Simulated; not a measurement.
# Relaxation around O on the F site in MgF₂

O on the F site in MgF₂, a crystal with space group P4₂/mnm: charge state +1, in a supercell of 72 atoms. The atoms were relaxed with PBEsol.

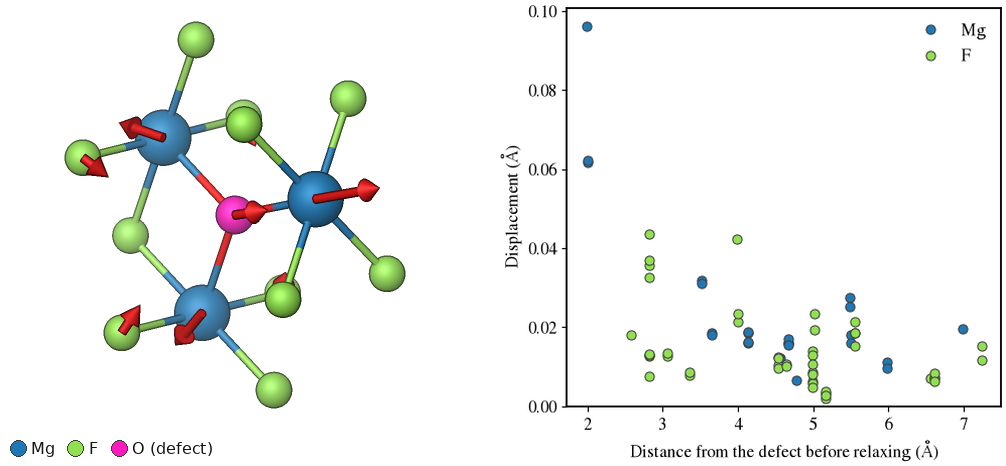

Left: the surroundings of the defect before relaxing, with arrows 16 times as long as the displacements. Right: how far each other atom moves.

The nearest neighbours of the O atom are three Mg. Their distance from it grows from 2.00 to 2.07 Å on average. The largest displacement of another atom is 0.10 Å; beyond 4.6 Å, half the shortest distance between a defect and its periodic image, no atom moves by more than 0.03 Å.

Measured cost: 67 s on 4 threads of Intel Xeon Platinum 8375C at 2.90GHz (Ice Lake), shared host (relaxation of atoms, PBEsol, Mg24OF47, 72 atoms, charge +1, k-mesh 1×1×1, cutoff 420 eV).
